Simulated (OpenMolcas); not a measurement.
# Rh³⁺ among point charges: CASSCF and CASPT2 levels and susceptibility, part 2 of 2

How does a field of 5 point charges split the states of Rh³⁺, and what χT follows?

OpenMolcas 26.06; ANO-RCC-VDZP, DKH2, active space 6 electrons in 5 orbitals (4d), orbitals: per spin and parity. Surroundings: 5 point charges of -2 e arranged as a square pyramid (C4v), 1.97 Å from the ion, with the axial distance 1.911 Å. The steps go on from the part before.

## Step 6: State interaction with spin-orbit coupling

Input file a.inp:

```
&RASSI
NrOfJobIphs=3 5 45 50
1 2 3 4 5
1 2 3 4 5 6 7 8 9 10 11 12 13 14 15 16 17 18 19 20 21 22 23 24 25 26 27
28 29 30 31 32 33 34 35 36 37 38 39 40 41 42 43 44 45
1 2 3 4 5 6 7 8 9 10 11 12 13 14 15 16 17 18 19 20 21 22 23 24 25 26 27
28 29 30 31 32 33 34 35 36 37 38 39 40 41 42 43 44 45 46 47 48 49 50
IphNames
JOB001
JOB002
JOB003
EJob
SpinOrbit
DIPRint=1.0
SOCoupling=1000.0
Subsets=2
Property=9
'ANGMOM' 1 'ANGMOM' 2 'ANGMOM' 3 'MLTPL  1' 1 'MLTPL  1' 2 'MLTPL  1' 3
'AMFI' 1 'AMFI' 2 'AMFI' 3
SOProperty=3
'ANGMOM' 1 'ANGMOM' 2 'ANGMOM' 3
```

The program printed:

```text
SPIN-FREE ENERGIES:
  (Shifted by EMIN (a.u.) =      -4786.7554485944)

 SF State       Relative EMIN(au)   Rel lowest level(eV)    D:o, cm**(-1)      L_eff

     1             0.0000000000        0.0000000000              0.0000         1.9
     2             0.0124518463        0.3388319988           2732.8644         1.9
     3             0.0124518463        0.3388319988           2732.8644         1.9
     4             0.0445580365        1.2124859404           9779.3586         2.0
     6             0.0636428867        1.7318111723          13967.9991         3.8
     7             0.0653156473        1.7773293078          14335.1276         4.0
     8             0.0653156473        1.7773293078          14335.1276         4.0
     9             0.0685304842        1.8648094751          15040.7028         4.0
    10             0.0838592620        2.2819267685          18404.9806         4.2
    11             0.0838592620        2.2819267685          18404.9806         4.2
     5             0.0885439511        2.4094036536          19433.1510         2.0
    12             0.0944115651        2.5690695629          20720.9434         4.7
    13             0.0959657263        2.6113604439          21062.0424         3.9
    14             0.0986653864        2.6848219372          21654.5493         3.4
    15             0.0986653864        2.6848219372          21654.5493         3.4
    16             0.1033850557        2.8132506839          22690.3970         4.3
    17             0.1033850557        2.8132506839          22690.3970         4.3
    18             0.1065780909        2.9001375969          23391.1872         4.0
    19             0.1071788596        2.9164853453          23523.0407         3.4
    20             0.1079357591        2.9370816306          23689.1609         4.2
    21             0.1102317512        2.9995587579          24193.0730         3.5
    22             0.1102317512        2.9995587579          24193.0730         3.5
    51             0.1111125470        3.0235264338          24386.3853         4.9
    52             0.1111125476        3.0235264487          24386.3854         4.9
    53             0.1116022599        3.0368522013          24493.8649         4.0
    54             0.1129428449        3.0733313763          24788.0892         5.1
    55             0.1145365480        3.1166982477          25137.8667         4.7
    23             0.1172963021        3.1917949806          25743.5627         3.6
    56             0.1204237774        3.2768979208          26429.9642         5.4
    24             0.1300301152        3.5382996882          28538.3116         2.2
    25             0.1300301152        3.5382996882          28538.3116         2.2
    26             0.1300383306        3.5385232405          28540.1147         2.4
    57             0.1306273986        3.5545525964          28669.4001         4.8
    58             0.1306273996        3.5545526256          28669.4004         4.8
    59             0.1343315481        3.6553476391          29482.3670         4.8
    27             0.1404270814        3.8212155523          30820.1819         3.7
    60             0.1411031063        3.8396111259          30968.5522         5.1
    61             0.1415476257        3.8517071144          31066.1130         5.5
    62             0.1415476264        3.8517071331          31066.1131         5.5
    28             0.1422338064        3.8703790419          31216.7122         3.9
Eigenvalues of complex Hamiltonian:
   -----------------------------------
  (Shifted by EMIN (a.u.) =      -4786.7554485944)

 SO State       Relative EMIN(au)   Rel lowest level(eV)    D:o, cm**(-1)     J-value

     1            -0.0043732293        0.0000000000              0.0000         3.6
     2            -0.0039056668        0.0127230239            102.6181         3.4
     3            -0.0039056668        0.0127230238            102.6181         3.4
     4            -0.0024510341        0.0523055961            421.8731         2.8
     5            -0.0024223294        0.0530866908            428.1730         2.8
     6             0.0075191188        0.3236072789           2610.0687         2.3
     7             0.0075191188        0.3236072789           2610.0687         2.3
     8             0.0097343618        0.3838871116           3096.2584         2.2
     9             0.0098216926        0.3862635021           3115.4252         2.3
    10             0.0115861997        0.4342781869           3502.6898         2.5
    11             0.0115861997        0.4342781868           3502.6898         2.5
    12             0.0126469728        0.4631432946           3735.5026         2.7
    13             0.0144845087        0.5131451919           4138.7951         1.8
    14             0.0154422880        0.5392076961           4349.0034         1.7
    15             0.0154422880        0.5392076962           4349.0034         1.7
    16             0.0412785686        1.2422487069          10019.4115         1.6
    17             0.0414375777        1.2465755634          10054.3100         1.5
    18             0.0429046863        1.2864976236          10376.3031         2.1
    19             0.0429046863        1.2864976231          10376.3031         2.1
    20             0.0433183414        1.2977537518          10467.0899         2.2
    21             0.0553515233        1.6251933120          13108.0681         3.8
    22             0.0564775961        1.6558353154          13355.2125         3.8
    23             0.0564775962        1.6558353160          13355.2125         3.8
    24             0.0584003871        1.7081571227          13777.2163         3.6
    25             0.0633696719        1.8433782504          14867.8483         2.6
    26             0.0649850948        1.8873361474          15222.3926         3.1
    27             0.0649850948        1.8873361475          15222.3926         3.1
    28             0.0652939965        1.8957417896          15290.1887         3.1
    29             0.0681968503        1.9747324662          15927.2915         2.5
    30             0.0726581074        2.0961294576          16906.4242         2.3
    31             0.0726581074        2.0961294569          16906.4242         2.3
    32             0.0734030936        2.1164015644          17069.9298         2.3
    33             0.0771045815        2.2171241806          17882.3125         2.8
    34             0.0816452722        2.3406826687          18878.8789         3.1
    35             0.0816452722        2.3406826703          18878.8789         3.1
    36             0.0816991297        2.3421482060          18890.6993         2.6
    37             0.0834903414        2.3908895597          19283.8248         3.1
    38             0.0845442722        2.4195684786          19515.1359         2.2
    39             0.0869307312        2.4845073365          20038.9031         2.3
    40             0.0870441795        2.4875944210          20063.8021         2.2
    41             0.0870441795        2.4875944210          20063.8021         2.2
Weights of the five most important spin-orbit-free states for each spin-orbit state.

 SO State  Total energy (au)           Spin-free states, spin, and weights
 -------------------------------------------------------------------------------------------------------
    1        -0.004373       1 2.0  0.8528    3 2.0  0.0627    2 2.0  0.0627    9 1.0  0.0095   30 1.0  0.0027
    2        -0.003906       1 2.0  0.8573    2 2.0  0.0675    3 2.0  0.0556    9 1.0  0.0071    7 1.0  0.0036
    3        -0.003906       1 2.0  0.8573    3 2.0  0.0675    2 2.0  0.0556    9 1.0  0.0071    8 1.0  0.0036
    4        -0.002451       1 2.0  0.8825    2 2.0  0.0518    3 2.0  0.0518    8 1.0  0.0020    7 1.0  0.0020
    5        -0.002422       1 2.0  0.8859    3 2.0  0.0506    2 2.0  0.0506   14 1.0  0.0020   15 1.0  0.0020
    6         0.007519       2 2.0  0.4885    3 2.0  0.4885    6 1.0  0.0069    4 2.0  0.0053   19 1.0  0.0040
    7         0.007519       3 2.0  0.4885    2 2.0  0.4885    6 1.0  0.0069    4 2.0  0.0053   19 1.0  0.0040
    8         0.009734       3 2.0  0.4300    2 2.0  0.4300    1 2.0  0.1069    6 1.0  0.0094    7 1.0  0.0044
    9         0.009822       3 2.0  0.4326    2 2.0  0.4326    1 2.0  0.1034    4 2.0  0.0107   19 1.0  0.0042
   10         0.011586       3 2.0  0.4575    2 2.0  0.4474    1 2.0  0.0690    8 1.0  0.0081    4 2.0  0.0044
   11         0.011586       2 2.0  0.4575    3 2.0  0.4474    1 2.0  0.0690    7 1.0  0.0081    4 2.0  0.0044
   12         0.012647       2 2.0  0.4913    3 2.0  0.4913    7 1.0  0.0038    8 1.0  0.0038    4 2.0  0.0028
```

Time for these steps: 27 s (1 thread of Intel Xeon Platinum 8488C (Sapphire Rapids), shared host).

States without spin-orbit coupling:

```csv
state,degeneracy,E (cm-1),free-ion L (%)
quintet,1,0,D (100)
quintet,2,2733,D (100)
quintet,1,9779,D (100)
triplet,1,13968,G (38)
triplet,2,14335,H (46)
triplet,1,15041,H (48)
triplet,2,18405,H (61)
quintet,1,19433,D (100)
triplet,1,20721,H (76)
triplet,1,21062,G (43)
triplet,2,21655,G (37)
triplet,2,22690,H (65)
triplet,1,23391,H (51)
triplet,1,23523,F (56)
triplet,1,23689,H (68)
triplet,2,24193,F (48)
singlet,2,24386,I (51)
singlet,1,24494,D (44)
singlet,1,24788,I (59)
singlet,1,25138,G (52)
triplet,1,25744,G (80)
singlet,1,26430,I (77)
triplet,2,28538,P (57)
triplet,1,28540,P (72)
```

With spin-orbit coupling:

| E (cm-1) | Degeneracy | 2S+1 | g |
| --- | --- | --- | --- |
| 0.0 | 1 | 5 |  |
| 102.6 | 2 | 5 | 0.00 0.00 3.86 |
| 421.9 | 1 | 5 |  |
| 428.2 | 1 | 5 |  |
| 2610 | 2 | 5 | 0.00 0.00 9.95 |
| 3096 | 1 | 5 |  |
| 3115 | 1 | 5 |  |
| 3503 | 2 | 5 | 0.00 0.00 2.34 |
| 3736 | 1 | 5 |  |
| 4139 | 1 | 5 |  |
| 4349 | 2 | 5 | 0.00 0.00 5.75 |
| 10019 | 1 | 5 |  |
| 10054 | 1 | 5 |  |
| 10376 | 2 | 5 | 0.00 0.00 4.48 |
| 10467 | 1 | 5 |  |
| 13108 | 1 | 3 |  |
| 13355 | 2 | 3 | 0.00 0.00 0.97 |
| 13777 | 1 | 3 |  |
| 14868 | 1 | 3 |  |
| 15222 | 2 | 3 | 0.00 0.00 1.19 |
| 15290 | 1 | 3 |  |
| 15927 | 1 | 3 |  |
| 16906 | 2 | 3 | 0.00 0.00 1.62 |
| 17070 | 1 | 3 |  |

The table of states holds 24 of 76 computed; the rest, higher up, is left out. Principal g values are given for doublets only; a zero marks a field direction without first-order Zeeman splitting.

Powder χT (cm³ K/mol): 0.12 at 2 K, 0.31 at 5 K, 0.62 at 10 K, 1.24 at 20 K, 2.74 at 50 K, 3.65 at 100 K, 3.94 at 150 K, 4.08 at 200 K, 4.16 at 250 K, 4.21 at 300 K.

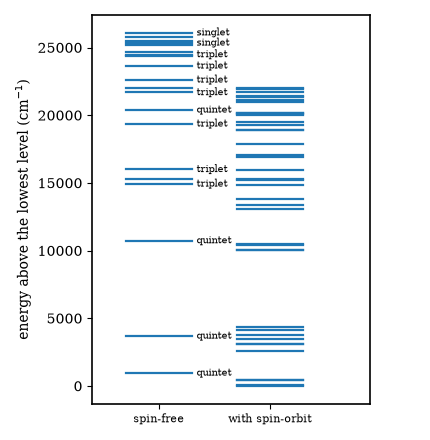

The states in the field without (left) and with (right) spin-orbit coupling.

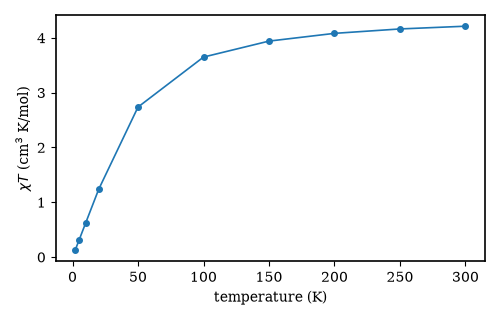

χT against temperature.

## Step 7: CASPT2: IPEA 0.25, imaginary shift 0.1 (closed shells correlated: 4s 4p)

Input file a.inp:

```
>>> COPY JOB001 $Project.JobIph
&CASPT2
Multistate=5 1 2 3 4 5
NoMult
Frozen=14
IPEA=0.25
Imaginary=0.1
MaxIter=60
WThr=0.0 0.3 0.05
PrWF=0.5
NoMix
>>> COPY JOB002 $Project.JobIph
&CASPT2
Multistate=45 1 2 3 4 5 6 7 8 9 10 11 12 13 14 15 16 17 18 19 20 21 22
23 24 25 26 27 28 29 30 31 32 33 34 35 36 37 38 39 40 41 42 43 44 45
NoMult
Frozen=14
IPEA=0.25
Imaginary=0.1
MaxIter=60
WThr=0.0 0.3 0.05
PrWF=0.5
NoMix
>>> COPY JOB003 $Project.JobIph
&CASPT2
Multistate=50 1 2 3 4 5 6 7 8 9 10 11 12 13 14 15 16 17 18 19 20 21 22
23 24 25 26 27 28 29 30 31 32 33 34 35 36 37 38 39 40 41 42 43 44 45 46
47 48 49 50
NoMult
Frozen=14
IPEA=0.25
Imaginary=0.1
MaxIter=60
WThr=0.0 0.3 0.05
PrWF=0.5
NoMix
```

Run with:

```bash
$ OMP_NUM_THREADS=1 MOLCAS_MEM=1689 MOLCAS_PROJECT=a pymolcas a.inp > a.log
```

The program printed, cut to the lines that bear on the results:

```text
[...]
      Active orbitals                            5
[...]
      E2 (Variational):          -0.2954806623
      Total energy:           -4787.0509292567
[...]
::    CASPT2 Root  1     Total energy:  -4787.05092926
::    CASPT2 Root  2     Total energy:  -4787.02725242
[...]
::    CASPT2 Root 27     Total energy:  -4786.85785629
::    CASPT2 Root 28     Total energy:  -4786.85937936
::    CASPT2 Root 29     Total energy:  -4786.85937936
::    CASPT2 Root 30     Total energy:  -4786.84628127
```

Time for this run: 8.7 s (1 thread of Intel Xeon Platinum 8488C (Sapphire Rapids), shared host).

SS-CASPT2: lowest energy less the reference's lowest, -0.2955 hartree; reference weights 0.920 to 0.942.

States without spin-orbit coupling:

```
  state  degeneracy  E (cm-1)  free-ion L (%)
quintet           1         0         D (100)
quintet           2      5196         D (100)
quintet           1     12433         D (100)
triplet           1     14003          H (48)
triplet           1     14769          G (38)
triplet           2     14882          H (46)
triplet           2     17510          H (61)
triplet           1     19774          H (76)
triplet           1     21574          F (56)
triplet           2     21616          G (37)
singlet           1     21878          D (44)
triplet           1     21888          H (51)
triplet           1     22366          G (43)
quintet           1     22718         D (100)
singlet           1     23002          I (59)
triplet           2     23093          F (48)
triplet           2     23290          H (65)
triplet           1     23940          G (80)
singlet           2     24852          I (51)
singlet           1     24977          I (77)
triplet           1     25252          H (68)
singlet           2     25990          I (50)
singlet           1     26553          I (55)
singlet           1     27129          G (52)
```

With spin-orbit coupling:

```tsv
E (cm-1)	Degeneracy	2S+1	g
0	1	5	
95	2	5	0.00 0.00 3.95
370	1	5	
370	1	5	
4830	2	5	0.00 0.00 9.93
5140	1	5	
5180	1	5	
5600	2	5	0.00 0.00 2.08
5970	1	5	
6150	1	5	
6500	2	5	0.00 0.00 5.92
12220	1	5	
12390	1	5	
12590	2	5	0.00 0.00 3.31
12740	1	5	
13540	1	3	
13560	1	3	
13570	2	3	0.00 0.00 0.18
14940	2	3	0.00 0.00 0.33
15260	1	3	
15610	1	3	
16030	1	3	
16560	1	3	
16760	1	3
```

Powder χT (cm³ K/mol): 0.12 at 2 K, 0.29 at 5 K, 0.58 at 10 K, 1.17 at 20 K, 2.51 at 50 K, 3.27 at 100 K, 3.51 at 150 K, 3.62 at 200 K, 3.68 at 250 K, 3.72 at 300 K.

## Step 8: The methods side by side

A. CASSCF
B. SS-CASPT2, IPEA 0.25, imaginary shift 0.1 (closed shells correlated: 4s 4p)

```csv
method,ground state,first state of that spin (cm-1),first gap with spin-orbit (cm-1),χT at 300 K
A,quintet,quintet 2733,102.6,4.21
B,quintet,quintet 5196,95.0,3.72
```

## Step 9: What came out

What follows sums up all 2 parts.

| quantity | value |
| --- | --- |
| method | SS-CASPT2, IPEA 0.25, imaginary shift 0.1 (closed shells correlated: 4s 4p) |
| spin-free ground state | quintet, 1-fold in its orbital part |
| first state of the same spin within the active space | quintet at 5200 cm⁻¹ |
| lowest level | 1-fold |
| next level | 95.0 cm⁻¹ |
| χT at 300 K | 3.72 cm³ K/mol |
| effective moment at 300 K | 5.46 μB |

Cost by method:

| method | time of its own steps | time with the reference |
| --- | --- | --- |
| A. CASSCF | 27 s | 27 s |
| B. SS-CASPT2, IPEA 0.25, imaginary shift 0.1, +4s 4p | 8.7 s | 35 s |

Times are of one thread on a shared host.

The spin-free ground state (quintet) comes to 100 % from free-ion D terms and keeps the highest spin of the shell. χT at 300 K is 3.72, against 3.01 cm³ K/mol for the spin alone, so orbital moment adds to it. An active space of the d shell alone favours high spin; real ions in strong fields can be low spin. The field of point charges can differ much from that of real complexes. With metal d orbitals alone active, the gaps between spin states are rough; where two lie within a few thousand cm-1, their order is open. This is an electrostatic model: the charges have no orbitals.
